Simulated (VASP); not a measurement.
**CaZn2Sb2: cell size against the level of theory**

How close do the usual functionals, with and without dispersion, come to the cell of CaZn2Sb2? The levels: PBEsol, LDA, PBE, r2SCAN and PBEsol + D3(BJ). LASPH is on for some levels and off for others; the table marks which. The start is a cell from a database of measured crystal structures.

Calculated with VASP 6.6.1; PBEsol; plane waves and PAW (Ca_sv, Zn, Sb), in the first sound run; inputs show where later runs differ.

Experimental background.

“Properties of single crystalline AZn2Sb2 (A=Ca,Eu,Yb)” (2012, arxiv:1202.4004) reports for CaZn2Sb2, trigonal CaAl2Si2 type, by single crystal x-ray diffraction (flux-grown crystal, 173 K): lattice constant a 4.4344 ± 0.0004 Å; lattice constant c 7.449 ± 0.001 Å.

## (1) Set-up

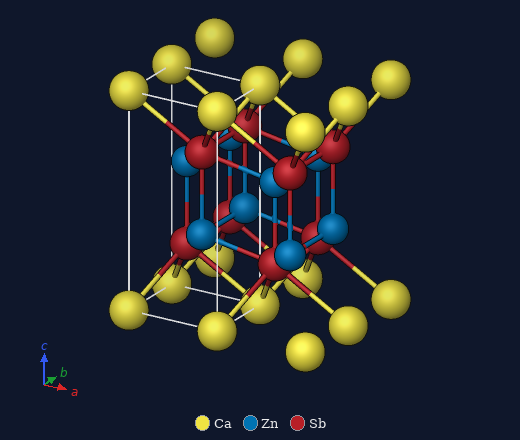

Start, viewed slightly off an axis; calcium yellow, zinc blue, antimony red. 2×2×1 cells are drawn. Bonds to atoms that aren't drawn are left out. Some periodic images of atoms are drawn too.

## (2) Relaxation with PBEsol

The start need not lie at this functional's minimum. ISIF = 3 frees volume, shape and positions, and EDIFFG sets the threshold on forces and stress at which the search stops. PBEsol restores the gradient expansion of exchange and is tuned for the cells of solids.

INCAR

```
SYSTEM = CaZn2Sb2
PREC = Accurate
ENCUT = 520
EDIFF = 1E-06
NELM = 100
ISMEAR = -1
SIGMA = 0.05
LREAL = .FALSE.
ALGO = Normal
GGA = PS
NBANDS = 28
LORBIT = 11
LWAVE = .FALSE.
LCHARG = .FALSE.
KPAR = 2
IBRION = 2
NSW = 60
ISIF = 3
EDIFFG = -0.01
```

POSCAR

```
CaZn2Sb2
1.0
    4.4410000000      0.0000000000      0.0000000000
   -2.2205000000      3.8460188182      0.0000000000
    0.0000000000      0.0000000000      7.4640000000
Ca Zn Sb
1 2 2
Direct
    0.0000000000      0.0000000000      0.0000000000
    0.3333333333      0.6666666667      0.6307000000
    0.6666666667      0.3333333333      0.3693000000
    0.3333333333      0.6666666667      0.2571000000
    0.6666666667      0.3333333333      0.7429000000
```

KPOINTS

```
Automatic mesh
0
Gamma
5 5 3
0 0 0
```

PAW data sets: Ca_sv, Zn and Sb (PBE family, release 64).

Launch:

```
$ mpirun -np 2 vasp_std
```

What it wrote:

```text
[banner, memory and clock lines left out]
running    2 mpi-ranks, on    1 nodes
 distrk:  each k-point on    1 cores,    2 groups
 distr:  one band on    1 cores,    1 groups

 POSCAR found type information on POSCAR CaZnSb
 POSCAR found :  3 types and       5 ions
|                                                                             |
|               ----> ADVICE to this user running VASP <----                  |
|                                                                             |
|     You enforced a specific xc type in the INCAR file but a different       |
|     [... a line on the potential file left out ...]
|     I HOPE YOU KNOW WHAT YOU ARE DOING!                                     |
|                                                                             |

 LDA part: xc-table for (Slater+PW92), standard interpolation
 POSCAR, INCAR and KPOINTS ok, starting setup
 FFT: planning ... GRIDC
 FFT: planning ... GRID_SOFT
 FFT: planning ... GRID
 WAVECAR not read
 entering main loop
       N       E                     dE             d eps       ncg     rms          rms(c)
DAV:   1     0.297197152062E+03    0.29720E+03   -0.19872E+04   672   0.166E+03
DAV:   2     0.237295597284E+01   -0.29482E+03   -0.28897E+03   700   0.371E+02
DAV:   3    -0.165887654836E+02   -0.18962E+02   -0.18690E+02   836   0.102E+02
DAV:   4    -0.173130126716E+02   -0.72425E+00   -0.72067E+00  1120   0.144E+01
DAV:   5    -0.173271804128E+02   -0.14168E-01   -0.14151E-01   880   0.185E+00    0.631E+00
DAV:   6    -0.165483831704E+02    0.77880E+00   -0.40847E+00   856   0.333E+01    0.470E+00
DAV:   7    -0.165322311264E+02    0.16152E-01   -0.71423E-01   760   0.725E+00    0.251E+00
DAV:   8    -0.165274534918E+02    0.47776E-02   -0.34368E-02   988   0.159E+00    0.710E-01
DAV:   9    -0.165267422413E+02    0.71125E-03   -0.66795E-03   864   0.121E+00    0.862E-02
DAV:  10    -0.165267312404E+02    0.11001E-04   -0.12439E-03   892   0.344E-01    0.353E-02
DAV:  11    -0.165267974645E+02   -0.66224E-04   -0.28541E-04   788   0.858E-02    0.216E-02
DAV:  12    -0.165267910273E+02    0.64372E-05   -0.23174E-05   904   0.484E-02    0.135E-02
DAV:  13    -0.165267912866E+02   -0.25928E-06   -0.14475E-05   780   0.169E-02    0.370E-03
DAV:  14    -0.165267913127E+02   -0.26069E-07   -0.16165E-06   588   0.107E-02
   1 F= -.16526791E+02 E0= -.16525099E+02  d E =-.165268E+02
 curvature:   0.00 expect dE= 0.000E+00 dE for cont linesearch  0.000E+00
 trial: gam= 0.00000 g(F)=  0.646E-03 g(S)=  0.296E-01 ort = 0.000E+00 (trialstep = 0.100E+01)
 search vector abs. value=  0.303E-01
 bond charge predicted
       N       E                     dE             d eps       ncg     rms          rms(c)
DAV:   1    -0.168500953578E+02   -0.32330E+00   -0.53444E+00   824   0.283E+01    0.394E+00
DAV:   2    -0.165928373645E+02    0.25726E+00   -0.14566E+00   824   0.204E+01    0.150E+00
DAV:   3    -0.165532680286E+02    0.39569E-01   -0.75685E-02   848   0.334E+00    0.736E-01
DAV:   4    -0.165420936691E+02    0.11174E-01   -0.35286E-02  1096   0.114E+00    0.234E-01
DAV:   5    -0.165419085397E+02    0.18513E-03   -0.29343E-03   840   0.481E-01    0.145E-01
DAV:   6    -0.165418635213E+02    0.45018E-04   -0.69498E-04   868   0.249E-01    0.339E-02
DAV:   7    -0.165418622439E+02    0.12773E-05   -0.59100E-05   848   0.105E-01    0.984E-03
DAV:   8    -0.165418646062E+02   -0.23623E-05   -0.14857E-05   828   0.268E-02    0.525E-03
DAV:   9    -0.165418645373E+02    0.68945E-07   -0.84419E-07   444   0.854E-03
   2 F= -.16541865E+02 E0= -.16540155E+02  d E =-.150732E-01
[... from here on, the cycles between the ionic steps are left out ...]
   3 F= -.16541879E+02 E0= -.16540168E+02  d E =-.150873E-01
   4 F= -.16544096E+02 E0= -.16542747E+02  d E =-.221743E-02
   5 F= -.16545078E+02 E0= -.16544094E+02  d E =-.319957E-02
   6 F= -.16545087E+02 E0= -.16544072E+02  d E =-.320813E-02
   7 F= -.16545813E+02 E0= -.16544778E+02  d E =-.726677E-03
   8 F= -.16546198E+02 E0= -.16545134E+02  d E =-.111148E-02
   9 F= -.16546499E+02 E0= -.16545377E+02  d E =-.300594E-03
  10 F= -.16546504E+02 E0= -.16545388E+02  d E =-.306003E-03
  11 F= -.16546650E+02 E0= -.16545586E+02  d E =-.146262E-03
  12 F= -.16546719E+02 E0= -.16545698E+02  d E =-.215077E-03
  13 F= -.16546691E+02 E0= -.16545751E+02  d E =-.186852E-03
  14 F= -.16546734E+02 E0= -.16545745E+02  d E =-.229970E-03
  15 F= -.16546736E+02 E0= -.16545744E+02  d E =-.160530E-05
 trial-energy change:   -0.000002  1 .order   -0.000019   -0.000140    0.000102
 step:   0.9441(harm=  1.1624)  dis= 0.00109  next Energy=   -16.546765 (dE=-0.312E-04)
 bond charge predicted
       N       E                     dE             d eps       ncg     rms          rms(c)
DAV:   1    -0.165471819321E+02   -0.44602E-03   -0.23267E-02   832   0.135E+00    0.150E-01
DAV:   2    -0.165468340288E+02    0.34790E-03   -0.22317E-03   824   0.708E-01    0.588E-02
DAV:   3    -0.165467766885E+02    0.57340E-04   -0.10412E-04   844   0.107E-01    0.288E-02
DAV:   4    -0.165467606027E+02    0.16086E-04   -0.52733E-05  1096   0.448E-02    0.947E-03
DAV:   5    -0.165467609021E+02   -0.29935E-06   -0.46949E-06   804   0.206E-02
  16 F= -.16546761E+02 E0= -.16545770E+02  d E =-.267606E-04
 curvature:  -0.81 expect dE=-0.889E-05 dE for cont linesearch -0.297E-05
 trial: gam=-0.09570 g(F)=  0.293E-05 g(S)=  0.801E-05 ort = 0.196E-04 (trialstep = 0.179E+01)
 search vector abs. value=  0.816E-05
 reached required accuracy - stopping structural energy minimisation
```

Elapsed: 2.2 min, on 2 MPI ranks of AMD EPYC 9R45, shared host; peak memory 0.53 GiB; 4.4 min of CPU time.

Lines that name or quote the potential files are left out of all logs, and their timing lines are given in words.

OUTCAR, selected parts (step 2):

```text
ion  position               nearest neighbor table
   1  0.000  0.000  0.000-   4 3.20   5 3.20   4 3.20   5 3.20   5 3.20   4 3.20
   2  0.333  0.667  0.631-   5 2.70   5 2.70   5 2.70   4 2.79
   3  0.667  0.333  0.369-   4 2.70   4 2.70   4 2.70   5 2.79
   4  0.333  0.667  0.257-   3 2.70   3 2.70   3 2.70   2 2.79   1 3.20   1 3.20   1 3.20
   5  0.667  0.333  0.743-   2 2.70   2 2.70   2 2.70   3 2.79   1 3.20   1 3.20   1 3.20

  LATTYP: Found a hexagonal cell.
 ALAT       =     4.4410000000
 C/A-ratio  =     1.6807025445

 Subroutine GETGRP returns: Found 12 space group operations
 (whereof 12 operations were pure point group operations)

The static configuration has the point symmetry D_3d.

 Found     12 irreducible k-points:

   k-points           NKPTS =     12   k-points in BZ     NKDIM =     12   number of bands    NBANDS=     28

   dimension x,y,z NGX =    36 NGY =   36 NGZ =   56
   dimension x,y,z NGXF=    72 NGYF=   72 NGZF=  112

   ENCUT  =  520.0 eV  38.22 Ry    6.18 a.u.   8.26  8.26 13.88*2*pi/ulx,y,z

   NELECT =      44.0000    total number of electrons

 k-points in reciprocal lattice and weights: Automatic mesh
   0.00000000  0.00000000  0.00000000       0.013
   0.20000000 -0.00000000  0.00000000       0.080
   0.40000000 -0.00000000  0.00000000       0.080
   0.20000000  0.20000000  0.00000000       0.080
   0.40000000  0.20000000  0.00000000       0.080
   0.00000000  0.00000000  0.33333333       0.027
   0.20000000 -0.00000000  0.33333333       0.080
   0.00000000  0.20000000  0.33333333       0.080
   0.40000000 -0.00000000  0.33333333       0.080
   0.00000000  0.40000000  0.33333333       0.080
   0.20000000  0.20000000  0.33333333       0.160
   0.40000000  0.20000000  0.33333333       0.160

 average (electrostatic) potential at core
       1 -45.3579       2 -34.9544       3 -34.9544       4 -87.2885       5 -87.2885

 E-fermi :   4.7070

 k-point     1 :       0.0000    0.0000    0.0000
  band No.  band energies     occupation
    ...
     16      -2.6038      2.00000
     17      -0.5264      2.00000
     18       3.3132      2.00000
     19       3.3132      2.00000
     20       4.4852      1.97658
     21       4.8579      0.09314
     22       4.8579      0.09314
     23       4.9732      0.00969
     24       6.1347      0.00000
     25       6.5141      0.00000
    ...

 k-point     2 :       0.2000   -0.0000    0.0000
  band No.  band energies     occupation
    ...
     18       1.2416      2.00000
     19       2.6048      2.00000
     20       2.9063      2.00000
     21       4.0931      1.99999
     22       4.1551      1.99997
     23       5.6084      0.00000
     24       6.5505      0.00000
     25       6.9654      0.00000
     26       7.4089      0.00000
     27       7.4688      0.00000
    ...

 k-point     3 :       0.4000   -0.0000    0.0000
  band No.  band energies     occupation
    ...
     18       0.2644      2.00000
     19       1.2925      2.00000
     20       2.3543      2.00000
     21       2.8472      2.00000
     22       3.4016      2.00000
     23       4.9217      0.02690
     24       6.8703      0.00000
     25       7.2359      0.00000
     26       8.0163      0.00000
     27       8.1104      0.00000
    ...

  Total       -0.0157780     -0.0157780      0.0182334     -0.0000000     -0.0000000     -0.0000000
  in kB       -0.2030283     -0.2030283      0.2346246     -0.0000000     -0.0000000     -0.0000000
  external PRESSURE =      -0.0571440 kB  Pullay stress =       0.0000000 kB

  energy-cutoff  :      520.00
  volume of cell :      124.51
      direct lattice vectors                 reciprocal lattice vectors
     4.446465754  0.000000000  0.000000000     0.224897718  0.129844758  0.000000000
    -2.223232877  3.850752300 -0.000000000    -0.000000000  0.259689516  0.000000000
    -0.000000000 -0.000000000  7.271843839    -0.000000000  0.000000000  0.137516704

 POSITION                                       TOTAL-FORCE (eV/Angst)
 -----------------------------------------------------------------------------------
      0.00000      0.00000     -0.00000         0.000000      0.000000     -0.000000
     -0.00000      2.56717      4.61276        -0.000000     -0.000000      0.005040
      2.22323      1.28358      2.65908         0.000000      0.000000     -0.005040
     -0.00000      2.56717      1.86507        -0.000000     -0.000000      0.002240
      2.22323      1.28358      5.40678         0.000000      0.000000     -0.002240
 -----------------------------------------------------------------------------------
    total drift:                                0.000000      0.000000      0.000000

  FREE ENERGIE OF THE ION-ELECTRON SYSTEM (eV)
  ---------------------------------------------------
  free  energy   TOTEN  =       -16.5467609021 eV

  energy  without entropy=      -16.5447797650  energy(sigma->0) =      -16.54577033

 reached required accuracy - stopping structural energy minimisation

 total charge
# of ion       s       p       d       tot
------------------------------------------
    1        2.034   5.839   0.269   8.142
    2        0.570   0.415   9.746  10.731
    3        0.570   0.415   9.746  10.731
    4        1.118   1.405   0.020   2.543
    5        1.118   1.405   0.020   2.543
--------------------------------------------------
tot          5.410   9.479  19.801  34.690

[... 3 further parts left out ...]
```

CONTCAR:

```
CaZn2Sb2
   1.00000000000000
     4.4464657544224879    0.0000000000000000    0.0000000000000000
    -2.2232328772112440    3.8507523003806989   -0.0000000000000000
    -0.0000000000000000   -0.0000000000000000    7.2718438394135445
  Ca              Zn              Sb
     1     2     2
Direct
     0.0000000000000000    0.0000000000000000    0.0000000000000000
     0.3333333332999970    0.6666666667000030    0.6343319133158786
     0.6666666667000030    0.3333333332999970    0.3656680866841215
     0.3333333332999970    0.6666666667000030    0.2564777209096102
     0.6666666667000030    0.3333333332999970    0.7435222790903897
```

The k-mesh is coarse for a metal. The PAW data sets were made with PBE, which is usual practice but a small mismatch for other functionals. The run keeps the 12 symmetry operations of its start, so it cannot find a distortion of lower symmetry.

The steps of the relaxation:

```
step  energy less that of the first step (eV)  largest force (eV/Å)  pressure (GPa)  volume (Å³)
   1                                   0.0000                0.0818           -1.12       127.49
   2                                  -0.0151                0.0551            0.22       124.23
   3                                  -0.0151                0.0502            0.14       124.34
   4                                  -0.0173                0.0532            0.08       124.49
   5                                  -0.0183                0.0709           -0.03       124.67
   6                                  -0.0183                0.0693            0.00       124.65
   7                                  -0.0190                0.0497           -0.06       124.68
   8                                  -0.0194                0.0284           -0.12       124.72
   9                                  -0.0197                0.0209            0.07       124.20
  10                                  -0.0197                0.0216            0.05       124.25
  11                                  -0.0199                0.0124            0.02       124.31
  12                                  -0.0199                0.0108            0.01       124.36
  13                                  -0.0199                0.0117            0.01       124.47
  14                                  -0.0199                0.0100            0.04       124.40
  15                                  -0.0199                0.0062           -0.08       124.63
  16                                  -0.0200                0.0050           -0.01       124.51
```

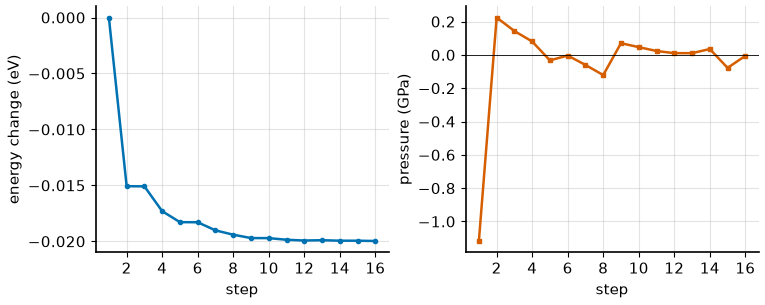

Energy and pressure along the relaxation.

```
conventional cell, symmetrised  before  after  change
                         a (Å)   4.441  4.446  +0.1 %
                         b (Å)   4.441  4.446  +0.1 %
                         c (Å)   7.464  7.272  -2.6 %
              volume (Å³/atom)   25.50  24.90  -2.3 %
```

The atoms that moved most (Å, as changes of fractional coordinates times the final cell):

```
atom     dx     dy      dz  length
 Zn3  0.000  0.000  -0.026   0.026
 Zn2  0.000  0.000   0.026   0.026
```

The relaxed structure:

```xyz
5
Lattice="4.4465 0.0000 0.0000 -2.2232 3.8508 0.0000 0.0000 0.0000 7.2718" Properties=species:S:1:pos:R:3 pbc="T T T"
Ca    0.0000    0.0000    0.0000
Zn    0.0000    2.5672    4.6128
Zn    2.2232    1.2836    2.6591
Sb    0.0000    2.5672    1.8651
Sb    2.2232    1.2836    5.4068
```

Numbers from this step:

```
electrons                       : 44
bands                           : 28
irreducible k-points            : 12
symmetry operations             : 12
free energy (TOTEN)             : -16.55 eV
energy at zero smearing         : -16.55 eV
Fermi energy                    : 4.707 eV
pressure                        : -0.005714 GPa
metallic                        : yes
SCF cycles over all ionic steps : 102
```

It ends with a largest force of 0.005 eV/Å and a pressure of -0.01 GPa. The volume lies -2.3 % from that of the database's start, which holds the thermal and zero-point expansion of its experiment. The conventional cell has a = 4.446 and c = 7.272 Å.

[end of part 1 of 3]

[Lines on the potential files, build, host, timing and source positions are cut from VASP's logs without a mark.]

[Logs are printed without paths, hosts, clocks, repeated set-up lines and the standing remarks that a program may print on its own settings, such as how far it seeks lower states.]

[Hosts, paths, dates, database ids (printed as entryN), source tags and the programs' standing remarks are cut or masked in the printed files.]

[A measured line is paired with the nearest computed mode of its activity, which favours agreement.]

[In band tables of VASP the shares of atoms and orbitals are scaled to a sum of 1 inside the atoms' spheres.]
